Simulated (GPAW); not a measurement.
# Electron bands of Mg₃Sb₂

Mg₃Sb₂ in the trigonal space group P3̄m1; a = 4.582 Å and c = 7.244 Å. The plot shows bands computed with PBE in GPAW (a plane-wave cutoff of 420 eV and 12 × 12 × 6 k-points). Dots are the computed points. Zero is the top of the valence band.

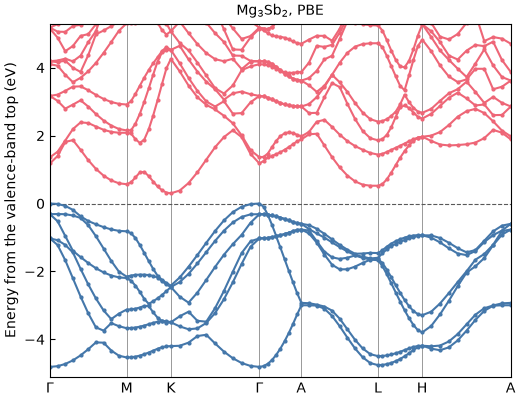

Along this path the valence-band top lies at Γ and the conduction-band bottom at K. The gap between them is 0.30 eV and indirect; the smallest vertical gap is 1.18 eV, at Γ. The uppermost set of filled bands, six in number, spans 4.8 eV on these lines. Spin–orbit coupling is left out; with Sb in the crystal it would split and shift some of these bands, gaps included.

Run time: 6.9 min on 4 MPI ranks of Intel Xeon Platinum 8375C at 2.90GHz (Ice Lake), shared host (GPAW, SCF and bands, PBE, Mg3Sb2, 5 atoms, k-mesh 12×12×6, cutoff 420 eV, dense mesh 12×12×8).
